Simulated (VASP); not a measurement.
# Na seen along its three axes

Na (space group P6₃/mmc, No. 194), with a = 3.600 Å and c = 5.879 Å. The picture shows the structure after relaxing cell and atoms with LDA in VASP.

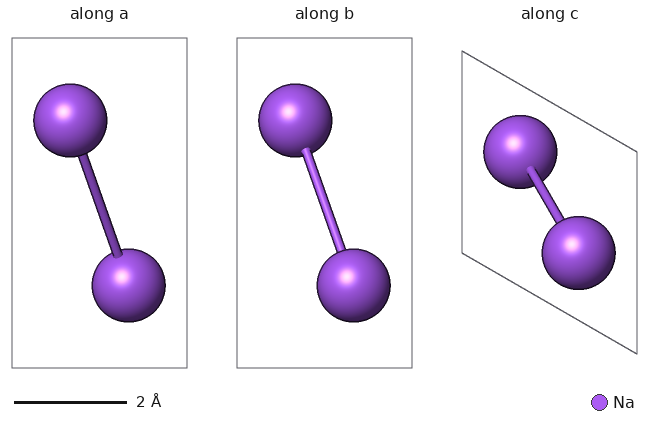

Down c the outline of the cell is a rhombus with angles of 60° and 120°, 3.60 Å on a side. The other two views show the cell's height c = 5.88 Å.

Na normally takes another structure (Im3̄m).

The underlying crystal structure is not the ambient form of Na, or its cell was measured under non-ambient conditions.

The run (VASP, cell relaxation, LDA, Na, 2 atoms, k-mesh 14×14×8, cutoff 450 eV) took 50 s on 4 MPI ranks of AMD EPYC 7R43 (Zen 3), shared host.
